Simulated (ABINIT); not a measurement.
# Phonon calculation of Sb (part 1 of 2)

System: Sb (2 atoms in the cell).
Method: Kohn-Sham DFT of a periodic cell, PBE, PseudoDojo NC SR PBE v0.4.1 standard, no spin polarisation (ABINIT 10.8.3).

The structure derives from an entry of the Crystallography Open Database.

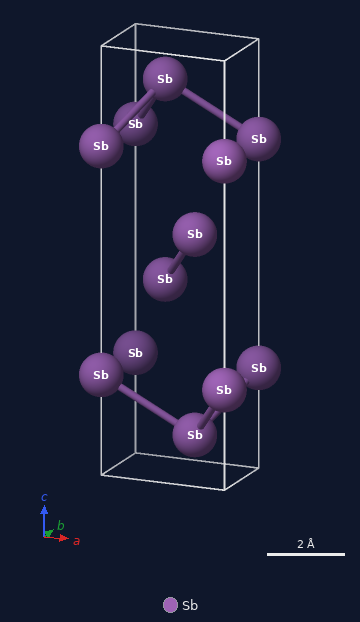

*The structure (ball-and-stick view of the cell 3 times as large as that of the calculation, set on its symmetry axes, seen slightly off an axis). An atom can appear more than once, as a periodic image.*

### The input
```
# Datasets
ndtset 2

# Pseudopotentials
pp_dirpath "./"
pseudos "Sb.upf"

# Structure
acell 3*1.0 Angstrom
rprim
     2.1542000000     1.2437279499     3.7580000000
    -2.1542000000     1.2437279499     3.7580000000
     0.0000000000    -2.4874558998     3.7580000000
ntypat 1
znucl 51
natom 2
typat 1 1
xred
   0.7665100000   0.7665100000   0.7665100000
   0.2334900000   0.2334900000   0.2334900000

# Plane-wave basis
ecut 40.0

# k points
ngkpt 6 6 6
nshiftk 1
shiftk 0.0 0.0 0.0

# Exchange and correlation
ixc 11

# Bands and occupations
nband 23
occopt 3
tsmear 0.05 eV

# SCF cycle
nstep 80

# Output
prteig 0
prtebands 0
prtwf 0
prtden 0
prtpot 0

# Dataset 1: ground state
kptopt1 1
tolvrs1 1.0e-15
prtwf1 1
tolwfr1 1.0e-14
nbdbuf1 4
nline1 6

# Dataset 2: response at q = 0 to atomic displacements
rfphon2 1
rfatpol2 1 2
rfdir2 1 1 1
getwfk2 1
kptopt2 2
nqpt2 1
qpt2 0.0 0.0 0.0
tolvrs2 1.0e-8
```

### File mrgddb.in
```
merged_DDB
Sb
2
runo_DS1_DDB
runo_DS2_DDB
```

### File anaddb.abi
```
ddb_filepath "merged_DDB"
output_file "anaddb.abo"
outdata_prefix "ana"
asr 1
chneut 0
dipdip 0
dieflag 0
enunit 0
eivec 1
nph1l 1
qph1l 0.0 0.0 0.0 1.0
```

Hardware: 4 threads of Intel Xeon (Granite Rapids), 32 GiB of memory available, shared host.

Launched with:
```bash
mpirun --bind-to none -np 4 abinit run.abi > log 2>&1
mrgddb < mrgddb.in > mrgddb.log 2>&1
anaddb anaddb.abi > anaddb.log 2>&1
```

### What the program printed
```
.Version 10.8.3 of ABINIT
 DATASET    1 : space group R-3 m (#166); Bravais hR (rhombohedral)
================================================================================
 Values of the parameters that define the memory need for DATASET  1.
     intxc =       0    ionmov =       0      iscf =       7    lmnmax =       6
     lnmax =       6     mgfft =      50  mpssoang =       3    mqgrid =    3001
     natom =       2  nloc_mem =       1    nspden =       1   nspinor =       1
    nsppol =       1      nsym =      12    n1xccc =    2501    ntypat =       1
    occopt =       3   xclevel =       2
       mpw =        4946          nfft =      125000          nkpt =          32
================================================================================
================================================================================

 DATASET    2 : space group R-3 m (#166); Bravais hR (rhombohedral)
================================================================================
 Values of the parameters that define the memory need for DATASET  2 (RF).
     intxc =       0      iscf =       7    lmnmax =       6     lnmax =       6
     mgfft =      50  mpssoang =       3    mqgrid =    3001     natom =       2
  nloc_mem =       1    nspden =       1   nspinor =       1    nsppol =       1
      nsym =      12    n1xccc =    2501    ntypat =       1    occopt =       3
   xclevel =       2
      nfft =      125000          nkpt =         112
================================================================================
================================================================================

--------------------------------------------------------------------------------
------------- Echo of variables that govern the present computation ------------
--------------------------------------------------------------------------------
 -outvars: echo values of preprocessed input variables --------
            acell      1.8897261259E+00  1.8897261259E+00  1.8897261259E+00 Bohr
              amu      1.21753000E+02
             ecut      4.00000000E+01 Hartree
           getwfk1          0
           getwfk2          1
                       outvar_i_n : Printing only first  50 k-points.
              ixc          11
           jdtset        1    2
                       outvar_i_n : Printing only first  50 k-points.
           kptopt1          1
           kptopt2          2
         kptrlatt        6    0    0      0    6    0      0    0    6
          kptrlen      4.88501762E+01
            natom           2
            nband1         23
            nband2         23
           nbdbuf1          4
           nbdbuf2          2
           ndtset           2
            ngfft          50      50      50
             nkpt1         32
             nkpt2        112
            nline1          6
            nline2          4
             nqpt1          0
             nqpt2          1
            nstep          80
             nsym          12
           ntypat           1
                       prtocc : prtvol=0, do not print more k-points.
           occopt           3
        optdriver1          0
        optdriver2          1
           prtden           0
        prtebands           0
           prteig           0
            prtwf1          1
            prtwf2          0
           rfphon1          0
           rfphon2          1
            rprim      2.1542000000E+00  1.2437279499E+00  3.7580000000E+00
                      -2.1542000000E+00  1.2437279499E+00  3.7580000000E+00
                       0.0000000000E+00 -2.4874558998E+00  3.7580000000E+00
          spgroup         166
           tolvrs1     1.00000000E-15
           tolvrs2     1.00000000E-08
           tolwfr1     1.00000000E-14
           tolwfr2     0.00000000E+00
           tsmear      1.83746611E-03 Hartree
            typat      1  1
                       outvars : Printing only first  50 k-points.
           xangst      6.5944698456E-17 -2.8312531642E-17  8.6416337400E+00
                      -7.1942261302E-18 -4.0728238676E-17  2.6323662600E+00
            xcart      1.2461741954E-16 -5.3502930734E-17  1.6330321049E+01
                      -1.3595117074E-17 -7.6965216688E-17  4.9744512945E+00
             xred      7.6651000000E-01  7.6651000000E-01  7.6651000000E-01
                       2.3349000000E-01  2.3349000000E-01  2.3349000000E-01
            znucl       51.00000

================================================================================

 chkinp: Checking input parameters for consistency, jdtset=   1.

 chkinp: Checking input parameters for consistency, jdtset=   2.

================================================================================
== DATASET  1 ==================================================================

--- !DatasetInfo
iteration_state: {dtset: 1, }
dimensions: {natom: 2, nkpt: 32, mband: 23, nsppol: 1, nspinor: 1, nspden: 1, mpw: 4946, }
cutoff_energies: {ecut:  40.0, pawecutdg:  -1.0, }
electrons: {nelect:   3.00000000E+01, charge:   0.00000000E+00, occopt:   3.00000000E+00, tsmear:   1.83746611E-03, }
meta: {optdriver: 0, ionmov: 0, optcell: 0, iscf: 7, paral_kgb: 0, }
...

 Exchange-correlation functional for the present dataset will be:
  GGA: Perdew-Burke-Ernzerhof functional - ixc=11
  J.P.Perdew, K.Burke, M.Ernzerhof, PRL 77, 3865 (1996)

 Real(R)+Recip(G) space primitive vectors, cartesian coordinates (Bohr,Bohr^-1):
 R(1)=  4.0708480  2.3503052  7.1015908  G(1)=  0.1228245  0.0709128  0.0469378
 R(2)= -4.0708480  2.3503052  7.1015908  G(2)= -0.1228245  0.0709128  0.0469378
 R(3)=  0.0000000 -4.7006104  7.1015908  G(3)=  0.0000000 -0.1418256  0.0469378
 Unit cell volume ucvol=  4.0767684E+02 bohr^3
 Angles (23,13,12)=  5.71101732E+01  5.71101732E+01  5.71101732E+01 degrees

 getcut: wavevector=  0.0000  0.0000  0.0000  ngfft=  50  50  50
         ecut(hartree)=     40.000   => boxcut(ratio)=   2.06278

--- Pseudopotential description ------------------------------------------------
- pspini: atom type   1  psp file is ./Sb.upf
  51.00000  15.00000  171031                  znucl, zion, pspdat
12 -101130 2 -1 1434                          pspcod,pspxc,lmax,lloc,mmax
     nproj     2     2     2

   1.59935275E+03                                ecore*ucvol(ha*bohr**3)
--------------------------------------------------------------------------------

================================================================================

--- !BeginCycle
iteration_state: {dtset: 1, }
solver: {iscf: 7, nstep: 80, nline: 6, wfoptalg: 0, }
tolerances: {tolwfr: 1.00E-14, tolvrs: 1.00E-15, }
...

     iter   Etot(hartree)      deltaE(h)  residm     vres2
 ETOT  1  -181.87730388547    -1.819E+02 4.786E-02 2.046E+00
 ETOT  2  -181.90904455014    -3.174E-02 3.258E-05 6.040E-01
 ETOT  3  -181.90910119574    -5.665E-05 1.888E-06 4.517E-02
 ETOT  4  -181.90910749716    -6.301E-06 2.817E-07 2.532E-03
 ETOT  5  -181.90910767741    -1.802E-07 3.464E-08 2.340E-04
 ETOT  6  -181.90910768928    -1.187E-08 1.054E-08 2.419E-06
 ETOT  7  -181.90910768943    -1.496E-10 1.386E-09 6.996E-08
 ETOT  8  -181.90910768943     1.506E-12 3.321E-10 6.240E-09
 ETOT  9  -181.90910768943    -6.537E-13 4.900E-11 1.202E-10
 ETOT 10  -181.90910768944    -9.265E-12 1.208E-11 2.596E-12
 ETOT 11  -181.90910768943     3.979E-12 1.782E-12 1.259E-13
 ETOT 12  -181.90910768943    -3.979E-13 4.396E-13 4.612E-15
 ETOT 13  -181.90910768943     3.581E-12 6.535E-14 2.052E-16
 ETOT 14  -181.90910768943    -4.292E-12 1.613E-14 7.572E-18
 ETOT 15  -181.90910768943     1.222E-12 9.939E-15 9.095E-19

 At SCF step   15  max residual=  9.94E-15 < tolwfr=  1.00E-14 AND vres2   =  9.10E-19 < tolvrs=  1.00E-15 =>converged.

 Cartesian components of stress tensor (hartree/bohr^3)
  sigma(1 1)= -9.70786090E-05  sigma(3 2)=  0.00000000E+00
  sigma(2 2)= -9.70786092E-05  sigma(3 1)=  0.00000000E+00
  sigma(3 3)= -8.47382699E-05  sigma(2 1)=  0.00000000E+00

--- !ResultsGS
iteration_state: {dtset: 1, }
comment   : Summary of ground state results
lattice_vectors:
- [  4.0708480,   2.3503052,   7.1015908, ]
- [ -4.0708480,   2.3503052,   7.1015908, ]
- [  0.0000000,  -4.7006104,   7.1015908, ]
lattice_lengths: [   8.51636,    8.51636,    8.51636, ]
lattice_angles: [ 57.110,  57.110,  57.110, ] # degrees, (23, 13, 12)
lattice_volume:   4.0767684E+02
convergence: {deltae:  1.222E-12, res2:  9.095E-19, residm:  9.939E-15, diffor: null, }
etotal    :  -1.81909108E+02
entropy   :   0.00000000E+00
fermie    :   2.57815603E-01
cartesian_stress_tensor: # hartree/bohr^3
- [ -9.70786090E-05,   0.00000000E+00,   0.00000000E+00, ]
- [  0.00000000E+00,  -9.70786092E-05,   0.00000000E+00, ]
- [  0.00000000E+00,   0.00000000E+00,  -8.47382699E-05, ]
pressure_GPa:   2.7351E+00
xred      :
- [  7.6651E-01,   7.6651E-01,   7.6651E-01, Sb]
- [  2.3349E-01,   2.3349E-01,   2.3349E-01, Sb]
cartesian_forces: # hartree/bohr
- [ -2.55707470E-19,   3.31602008E-19,  -1.83626244E-03, ]
- [  2.55707470E-19,  -3.31602008E-19,   1.83626244E-03, ]
force_length_stats: {min:   1.83626244E-03, max:   1.83626244E-03, mean:   1.83626244E-03, }
...

 Integrated electronic density in atomic spheres:
 ------------------------------------------------
 Atom  Sphere_radius  Integrated_density
    1        2.00000         11.20586281
    2        2.00000         11.20586281
================================================================================

 ----iterations are completed or convergence reached----

 Mean square residual over all n,k,spin=   62.642E-16; max=  99.387E-16
 reduced coordinates (array xred) for    2 atoms
       0.766510000000      0.766510000000      0.766510000000
       0.233490000000      0.233490000000      0.233490000000
 rms dE/dt=  1.3040E-02; max dE/dt=  1.3040E-02; dE/dt below (all hartree)
    1       0.013040384397      0.013040384397      0.013040384397
    2      -0.013040384397     -0.013040384397     -0.013040384397

 cartesian coordinates (angstrom) at end:
    1      0.00000000000000    -0.00000000000000     8.64163374000000
    2     -0.00000000000000    -0.00000000000000     2.63236626000000

 cartesian forces (hartree/bohr) at end:
    1     -0.00000000000000     0.00000000000000    -0.00183626243743
    2      0.00000000000000    -0.00000000000000     0.00183626243743
 frms,max,avg= 1.0601666E-03 1.8362624E-03   0.000E+00  0.000E+00  0.000E+00 h/b
```
